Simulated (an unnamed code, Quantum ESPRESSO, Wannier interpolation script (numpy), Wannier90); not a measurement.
# HfPd in the unnamed code and in Quantum ESPRESSO with Wannier90, part 2 of 2

Aim: run one cell of HfPd through two programs and see how far the Hall conductivities agree.

unnamed code, and Quantum ESPRESSO with Wannier90; PBE, plane waves, spinors with spin–orbit coupling; Wannier interpolation.

So far. Step 4 (Berry-phase sums): On the meshes from coarse to fine the spin Hall component z:xy at 300 K reads 347, 335 and 340 (hbar/e) S/cm. The last step changes it by about 1 %, so at the Fermi energy the sum has settled for this model. Step 5 (SCF on spinors, Quantum ESPRESSO): The run, held to time reversal, converged; its Fermi energy lies at 17.90 eV on this program's zero.

In doubt: a PseudoDojo file used here is known to give poor structures and forces (step 9), which bears on pressures, cells, forces and phonons.

**9. Interpolation on dense meshes**

Level of this step: Wannier interpolation of PBE plane-wave DFT on spinors with spin-orbit coupling, PseudoDojo norm-conserving fully relativistic potentials; rigid bands, intrinsic parts (Wannier interpolation script (numpy)).

The same sums are made on Wannier90's model.

A script takes Wannier90's subspace and gauge as they are, with no iterations of its own, and reads the exact spin matrices. Pairs of states closer than 0.02 eV are damped in the spin and orbital sums (the key broadening serves the optics alone). Meshes are rounded to multiples of the Wannier mesh, and the results are averaged over the point group, which imposes its zeros and equalities. 

Input file berry.in:

```
seed = w
model = wannier90
reduce_mesh = true
fermi_energy = 17.89669
temperature = 300
threads = 2
electrons = 14
meshes = 24 24 24  52 52 52  76 76 76
outer_window = 9.65 56.3
frozen_window = 9.65 20.9
broadening = 0.2
```

Launch:

```bash
> python berry.py berry.in
```

The log of the run:

```text
Wannier interpolation of Berry-phase quantities

 bands 74, functions 36, k-points 64 (4 4 4), neighbours 6
 states in the outer window: 66 to 72; frozen: 16 to 22
 subspace: Omega_I = 32.0521 A^2 [...]; least singular value of the projections 5.69e-02; [...]; share on the trial orbitals 0.9732
 total spread 38.7067 A^2
   n      centre (A)                     spread (A^2)
   1    0.0000    0.9073    0.0000     1.2301
   2    0.0000    0.9073    0.0000     1.2302
   3    0.0000    0.0000   -0.9072     1.2302
   4    0.0000    0.0000   -0.9073     1.2299
   5    0.9072    0.0000    0.0000     1.2303
   6   -0.9073    0.0000    0.0000     1.2301
[...]
sums are averaged over 96 operations of the point group (48 with time reversal)
 Fermi level of the model for 14 electrons at 300 K: 17.8780 eV (-19 meV from the typed one)
 model ready after 5 s

 anomalous Hall conductivity at the Fermi level (S/cm)
   mesh            T = 0: yz          zx          xy    |  T: yz          zx          xy       seconds   points summed
   24   24   24          0.0         0.0         0.0  |         0.0         0.0         0.0      16.1     13824
   52   52   52          0.0         0.0         0.0  |         0.0         0.0         0.0       6.4      5376
   76   76   76          0.0         0.0         0.0  |         0.0         0.0         0.0      16.4     14080
 mesh 24 24 24: spin Hall z:xy x:yz y:zx     388.6     388.6     388.6; orbital    3508.8    3508.8    3508.8; Nernst   0.000   0.000   0.000
 mesh 52 52 52: spin Hall z:xy x:yz y:zx     360.1     360.1     360.1; orbital    3507.7    3507.7    3507.7; Nernst   0.000   0.000   0.000
 mesh 76 76 76: spin Hall z:xy x:yz y:zx     360.1     360.1     360.1; orbital    3520.7    3520.7    3520.7; Nernst   0.000   0.000   0.000
 largest part removed by the averaging on the shifted mesh 24 24 24 (noise of model and mesh): ahc 1, shc 25, ohc 72

 at the Fermi level, T = 300 K: states below 14.001, density of states 1.704 /eV a cell
[...]
plasma energies xx yy zz (eV):    6.274    6.274    6.274
[...]
spin Hall conductivity ((hbar/e) S/cm); rows current, columns field
   x         0.0        0.0        0.0
             0.0        0.0      360.1
             0.0     -360.1        0.0
   y         0.0        0.0     -360.1
             0.0        0.0        0.0
           360.1        0.0        0.0
   z         0.0      360.1        0.0
          -360.1        0.0        0.0
             0.0        0.0        0.0
 orbital (atom-centred) Hall conductivity ((hbar/e) S/cm); rows current, columns field
   x         0.0        0.0        0.0
             0.0        0.0     3520.7
             0.0    -3520.7        0.0
   y         0.0        0.0    -3520.7
             0.0        0.0        0.0
          3520.7        0.0        0.0
   z         0.0     3520.7        0.0
         -3520.7        0.0        0.0
             0.0        0.0        0.0
[...]
done after 44 s
```

Wall time 44 s (2 threads of Arm Neoverse V2, shared host); peak memory 0.35 GiB.

The model follows the run's bands within 1.5 eV of the Fermi energy to 19 meV r.m.s. and 88 meV at worst, inside the 50 and 400 meV that were set as limits.

On the meshes from coarse to fine the spin Hall component z:xy at 300 K reads 389, 360 and 360 (hbar/e) S/cm. The last step changes it by under 1 %, so at the Fermi energy the sum has settled for this model.

**10. The two chains compared**

Potentials: PAW in the unnamed code, norm-conserving in Quantum ESPRESSO. Cutoffs 420 and 952.4 eV, self-consistent meshes 6×6×6 and 6×6×6, smearing 0.05 and 0.05 eV.

```tsv
quantity	unnamed code	Quantum ESPRESSO
spin Hall conductivity ((hbar/e) S/cm)	340	360
miss along the path near the Fermi energy, r.m.s. (eV)	0.02928	0.019
```

The runs together, line z:xy. Table of spin Hall conductivity, z:xy by shift of the Fermi energy, zero at the neutral filling; values in (hbar/e) S/cm:

```tsv
shift of the Fermi energy (eV)	unnamed code	Quantum ESPRESSO
-1.4	862	939
-1.2	428	491
-1.0	280	314
-0.8	275	304
-0.6	343	379
-0.4	400	442
-0.2	402	456
0.0	340	360
0.2	208	189
0.4	32.4	42
0.6	-369	-210
0.8	-589	-580
1.0	-520	-518
1.2	-460	-387
1.4	-676	-583
```

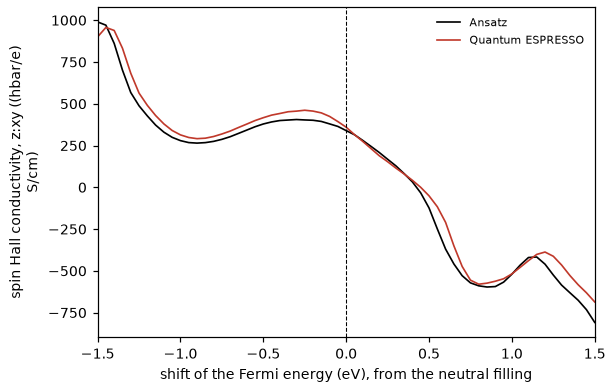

Spin Hall conductivity, z:xy against shift of the Fermi energy.

**11. Size in conductance quanta**

The volume an atom is 18.06 Å³, and its cube root, d = 2.62 Å, serves as a length scale. One conductance quantum over that length gives (e²/h)/d = 3.874×10⁻⁵ S / 2.62×10⁻⁸ cm = 1479 S/cm. The computed 360 (ħ/e) × S/cm is 0.24 of that. For a sample with a resistivity of 50 μΩ cm (σ = 2×10⁴ S/cm, a value assumed for the example) the spin Hall angle, θ = (2e/ħ) σ_s/σ, would be 2 × 360/20000 = 3.6 %; authors who leave out the factor 2 quote half of that.

**12. Results**

- spin Hall conductivity, the unnamed code: 340 (hbar/e) S/cm
- spin Hall conductivity, Quantum ESPRESSO: 360 (hbar/e) S/cm

In words: The spin Hall conductivities, 340 and 360, differ by 5.6 % of the larger. Along the transition series the intrinsic spin Hall conductivity tends to be negative up to about seven s and d electrons an atom and positive beyond, following the sign of L·S. This crystal has 7, near the change of sign. Over the scan the two curves (z:xy) lie furthest apart at a shift of 0.60 eV (-369 against -210), which is 16 % of the larger curve's peak. Both models are summed by one script on like meshes, so this tests the states and the Wannier functions, not the sum. The spin operators differ too: projected for the unnamed code, exact for Quantum ESPRESSO. postw90, at 0 K, on coarse meshes and at the typed Fermi energy, gives a spin Hall component z:xy of 576 on 12×12×12; sums at 0 K on such meshes scatter, so these are rough checks. The orbital Hall values in the logs, 3386 and 3521, use the same shells but different trial orbitals. Only the intrinsic part is computed; wherever there are carriers, scattering adds side-jump and skew parts of either sign. The cell comes from a database of computed structures and need not be a phase that has been made.

[Logs and program files are shortened in this print: banners, set-up blocks, solver, clock and traceback lines can be left out without a mark of their own.]

[Logs are printed without paths, hosts, clocks, repeated set-up lines and the standing remarks that a program may print on its own settings, such as how far it seeks lower states.]

[Hosts, paths, dates, database ids (printed as entryN), source tags and the programs' standing remarks are cut or masked in the printed files.]

[Where a cell is said to come from a database of computed structures, the database is the Materials Project.]

[Lattice constants of own cells that a recipe calls measured were typed without a cited source.]

[This study's Quantum ESPRESSO runs used version 7.5.]
